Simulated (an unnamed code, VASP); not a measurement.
# Cross-check of GaN between VASP and the unnamed code, part 3 of 3

Aim: how closely do two programs agree when they are given the same cell, functional and k mesh?  The cell comes out of the VASP series on this material, whose earlier steps may have relaxed, scaled or displaced it; both programs get it as it stands.

VASP 6.6.1 and the unnamed code.

So far: The starting structure; the unnamed code: zone-centre phonons, PBEsol; VASP: zone-centre phonons, PBEsol; Side by side.

## (5) VASP: band structure, HSE06

Level of this step: HSE06; plane waves and PAW (Ga_d, N) (VASP).

Levels along a path test the potential and the projectors away from the mesh points.

File INCAR:

```
SYSTEM = GaN
PREC = Accurate
ENCUT = 520
EDIFF = 1E-06
NELM = 100
ISMEAR = 0
SIGMA = 0.02
LREAL = .FALSE.
ALGO = Normal
LHFCALC = .TRUE.
AEXX = 0.25
GGA = PE
HFSCREEN = 0.2
LASPH = .TRUE.
NBANDS = 15
PRECFOCK = Fast
LORBIT = 11
LWAVE = .FALSE.
LCHARG = .FALSE.
KPAR = 4
ISIF = 2
```

File POSCAR:

```
GaN
1.0
    0.0000000000      2.2535010000      2.2535010000
    2.2535010000      0.0000000000      2.2535010000
    2.2535010000      2.2535010000      0.0000000000
Ga N
1 1
Direct
    0.0000000000      0.0000000000      0.0000000000
    0.2500000000      0.2500000000      0.2500000000
```

File KPOINTS:

```
Automatic mesh
0
Gamma
6 6 6
0 0 0
```

File KPOINTS_OPT:

```
Line mode
8
Line-mode
Reciprocal
  0.00000000   0.00000000   0.00000000 GAMMA
  0.50000000   0.00000000   0.50000000 X

  0.50000000   0.00000000   0.50000000 X
  0.50000000   0.25000000   0.75000000 W

  0.50000000   0.25000000   0.75000000 W
  0.37500000   0.37500000   0.75000000 K

  0.37500000   0.37500000   0.75000000 K
  0.00000000   0.00000000   0.00000000 GAMMA

  0.00000000   0.00000000   0.00000000 GAMMA
  0.50000000   0.50000000   0.50000000 L

  0.50000000   0.50000000   0.50000000 L
  0.62500000   0.25000000   0.62500000 U

  0.62500000   0.25000000   0.62500000 U
  0.50000000   0.25000000   0.75000000 W

  0.50000000   0.25000000   0.75000000 W
  0.50000000   0.50000000   0.50000000 L

  0.50000000   0.50000000   0.50000000 L
  0.37500000   0.37500000   0.75000000 K

  0.62500000   0.25000000   0.62500000 U
  0.50000000   0.00000000   0.50000000 X
```

Potentials, in the order of the species: Ga_d and N (PBE family, release 64).

Started as:

```sh
$ mpirun -np 4 vasp_std
```

Numbers of over 12 decimals in the logs are rounded to 6 here.

Output:

```text
[banner, memory and clock lines left out]
running    4 mpi-ranks, on    1 nodes
[...]
LDA part: xc-table for (Slater+PW92), standard interpolation
 found WAVECAR, reading the header
 POSCAR, INCAR and KPOINTS ok, starting setup
[...]
reading WAVECAR
 the WAVECAR file was read successfully
 initial charge from wavefunction
 entering main loop
       N       E                     dE             d eps       ncg     rms          rms(c)
DAV:   1    -0.147771130678E+02   -0.14777E+02   -0.52161E-01   688   0.242E+01    0.612E-01
DAV:   2    -0.147733632815E+02    0.37498E-02   -0.44302E-02   613   0.567E+00    0.400E-01
DAV:   3    -0.147712956122E+02    0.20677E-02   -0.60013E-03   660   0.200E+00    0.210E-01
DAV:   4    -0.147710140817E+02    0.28153E-03   -0.12301E-03   701   0.461E-01    0.101E-01
[...]
DAV:   8    -0.147708737456E+02    0.44508E-05   -0.11287E-06   415   0.143E-02    0.119E-02
DAV:   9    -0.147708719794E+02    0.17662E-05   -0.64257E-07   324   0.991E-03    0.733E-03
DAV:  10    -0.147708714179E+02    0.56149E-06   -0.33729E-07   324   0.603E-03
   1 F= -.14770871E+02 E0= -.14770871E+02  d E =-.437406E-26
 Start KPOINTS_OPT (optional k-point list driver)
k-point batch [1-16\80]
       N       E                     dE             ncg
DAV:   1    -0.847651140700E+02   -0.10238E+05      496
DAV:   2    -0.184862411963E+04   -0.17639E+04      571
DAV:   3    -0.197586292598E+04   -0.12724E+03      494
DAV:   4    -0.197836486851E+04   -0.25019E+01      634
DAV:   5    -0.197839424283E+04   -0.29374E-01      648
DAV:   6    -0.197839485135E+04   -0.60852E-03      719
DAV:   7    -0.197839486395E+04   -0.12598E-04      600
DAV:   8    -0.197839486441E+04   -0.46298E-06      514
[...]
k-point batch [65-80\80]
       N       E                     dE             ncg
DAV:   1    -0.377739411468E+03   -0.13372E+05      536
DAV:   2    -0.192379402785E+04   -0.15461E+04      578
DAV:   3    -0.202463222501E+04   -0.10084E+03      529
DAV:   4    -0.202648739154E+04   -0.18552E+01      635
DAV:   5    -0.202650934172E+04   -0.21950E-01      662
DAV:   6    -0.202650992268E+04   -0.58096E-03      743
DAV:   7    -0.202650993023E+04   -0.75520E-05      561
DAV:   8    -0.202650993046E+04   -0.22800E-06      500
```

OUTCAR, selected parts (step 5):

```text
  Total       -0.1841912     -0.1841912     -0.1841912      0.0000000      0.0000000     -0.0000000
  in kB      -12.8936621    -12.8936621    -12.8936621      0.0000000      0.0000000     -0.0000000
  external PRESSURE =     -12.8936621 kB  Pullay stress =       0.0000000 kB

 POSITION                                       TOTAL-FORCE (eV/Angst)
 -----------------------------------------------------------------------------------
      0.00000      0.00000      0.00000        -0.000000     -0.000000     -0.000000
      1.12675      1.12675      1.12675         0.000000      0.000000      0.000000
 -----------------------------------------------------------------------------------
    total drift:                               -0.000000     -0.000012     -0.000002

  FREE ENERGIE OF THE ION-ELECTRON SYSTEM (eV)
  ---------------------------------------------------
  free  energy   TOTEN  =       -14.7708714179 eV

  energy  without entropy=      -14.7708714179  energy(sigma->0) =      -14.77087142

[... 1 part as in an earlier step ...]

[... 2 further parts left out ...]
[key lines of the parts left out:]
E-fermi :   4.5924
```

The run ends at a pressure of -1.29 GPa.

## (6) the unnamed code: band structure, HSE06

The same cell, functional, mesh and smearing now go to the unnamed code, which takes its cutoff from its data sets.

The cell comes out of the VASP series on this material, whose earlier steps may have relaxed, scaled or displaced it; both programs get it as it stands.

File input.yaml:

```yaml
crystal:
  lattice:
    - [0.0, 2.253501, 2.253501]
    - [2.253501, 0.0, 2.253501]
    - [2.253501, 2.253501, 0.0]
  atoms:
    - { symbol: Ga, position: [0.0, 0.0, 0.0] }
    - { symbol: "N", position: [0.25, 0.25, 0.25] }
hamiltonian:
  xc: { exchange: pbe, correlation: pbe, exx: { coeff: 0.25, omega: 0.2 } }
  pseudopotentials: { kind: paw }
kpoints:
  mp_grid: { grid: [6, 6, 6] }
  band_path:
    path:
      - [0.0, 0.0, 0.0]
      - [0.5, 0.0, 0.5]
      - [0.5, 0.21429, 0.71429]
      - [0.41071, 0.33929, 0.75]
      - [0.16071, 0.16071, 0.32143]
      - [0.21429, 0.21429, 0.21429]
      - [0.55357, 0.39286, 0.55357]
      - [0.58929, 0.25, 0.66071]
      - [0.5, 0.28571, 0.71429]
      - [0.5, 0.5, 0.5]
      - [0.375, 0.375, 0.75]
      - [0.5, 0.0, 0.5]
    npoints: 1
scf:
  occupations: { method: gaussian, width: 0.02 }
  n_extra_bands: 7
output:
  forces: true
  stress: true
  eigenvalues: true
```

Started as:

```sh
$ dft run input.yaml --threads 4 --pin off --max-ram 9216MiB --backend cpu --events-out ev --progress --plain --runs-dir out
```

Output:

```text
[...]
--- Band table (eV; the first three rows and the last of 16) ---
  k-point 0: bands = [... 5 lower, -6.5703, 8.8101, 8.8101, 8.8101, 11.7903, 20.7539, 20.7539, 20.7539, ... 3 higher]
  k-point 1: bands = [... 5 lower, -6.5719, 6.4184, 8.5191, 8.5191, 13.4545, 19.7033, 21.1437, 21.1437, ... 3 higher]
  k-point 2: bands = [... 5 lower, -5.7453, 3.0424, 8.0020, 8.0020, 14.7241, 19.1242, 21.0565, 21.0565, ... 3 higher]
  k-point 15: bands = [... 5 lower, -4.1001, 2.6017, 5.0969, 5.1695, 15.3504, 18.4804, 21.8051, 21.9402, ... 3 higher]
[key lines of the parts left out:]
Free energy (F): -4168.391950 eV
Fermi energy:    10.300295 eV
P = ⅓ Tr σ = -1.2507 GPa (-12.507 kbar)
```

Wall time 26 s (4 threads of AMD EPYC 7R43, shared host); peak memory 0.87 GiB.

## (7) Differences

What differs besides the data sets and the points named for the pairs above, as far as they apply: exact exchange at q = 0 is treated differently, which shows on coarse meshes; VASP keeps PBE cores, the unnamed code makes them for the functional; VASP takes a coarser grid for exact exchange (PRECFOCK = Fast). Total energies have different zeros and are not compared.

The two programs side by side:

```csv
quantity,unnamed code,VASP,difference
pressure (GPa),-1.25,-1.29,+0.04
gap over the path points (eV),2.980,2.997,-0.016
```

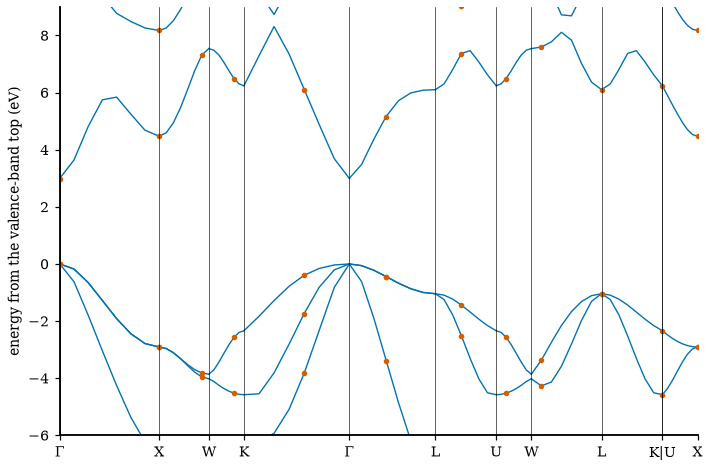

Bands from VASP (lines) and levels from the unnamed code (dots). Dots without a line are higher empty bands that the VASP plot leaves out.

Levels at points of the path, from each program's valence-band top (eV; 3 filled, then empty):

```csv
k (reciprocal lattice),unnamed code,VASP
0.000 0.000 0.000,0.00 0.00 0.00 2.98 11.94,0.00 0.00 0.00 3.00 11.94
0.500 0.000 0.500,-6.57 -2.90 -2.90 4.47 8.18,-6.57 -2.91 -2.91 4.47 8.17
0.500 0.214 0.714,-6.08 -3.96 -3.81 7.31 10.18,-6.08 -3.96 -3.82 7.31 10.18
0.411 0.339 0.750,-6.21 -4.52 -2.57 6.49 9.69,-6.21 -4.52 -2.57 6.50 9.69
0.161 0.161 0.321,-3.83 -1.74 -0.40 6.10 10.34,-3.83 -1.74 -0.40 6.11 10.34
0.214 0.214 0.214,-3.38 -0.44 -0.44 5.16 10.58,-3.38 -0.44 -0.44 5.17 10.58
0.554 0.393 0.554,-7.15 -2.52 -1.44 7.37 9.04,-7.15 -2.52 -1.44 7.37 9.05
0.589 0.250 0.661,-6.21 -4.52 -2.57 6.49 9.69,-6.21 -4.52 -2.57 6.50 9.69
0.500 0.286 0.714,-6.09 -4.27 -3.37 7.59 10.10,-6.09 -4.27 -3.37 7.59 10.11
0.500 0.500 0.500,-7.54 -1.04 -1.04 6.10 10.43,-7.55 -1.04 -1.04 6.10 10.44
```

Among the levels compared (up to four filled and three empty ones at each point), filled levels agree within 5 meV and empty ones within 16 meV. The unnamed code's pressure holds a Pulay correction of 0.46 GPa; VASP's holds none.

## (8) Results

```yaml
difference_in_mode_4_to_6_zone_centre_phonons_pbesol: 1.2 %
difference_in_eps_infinity_xx_zone_centre_phonons_pbesol: +1.3 %
difference_in_gap_over_the_path_points_band_structure_hse06: -0.016 eV
```

In words: The difference in mode 4 to 6 is 1.2 % (zone-centre phonons, PBEsol), within the 3 % picked in this series as the mark of a large difference. Among the rows given in per cent, the largest difference of the zone-centre phonons, PBEsol pair is in ε∞ xx, +1.3 %; the dielectric tensor converges slowly with the mesh, which the unnamed code refines and VASP takes as typed. Differences of this kind measure data sets and numerical settings, not the functional's error against experiment.

[Lines on the potential files, build, host, timing and source positions are cut from VASP's logs without a mark.]

[Logs are printed without paths, hosts, clocks, repeated set-up lines and the standing remarks that a program may print on its own settings, such as how far it seeks lower states.]

[Hosts, paths, dates, database ids (printed as entryN), source tags and the programs' standing remarks are cut or masked in the printed files.]
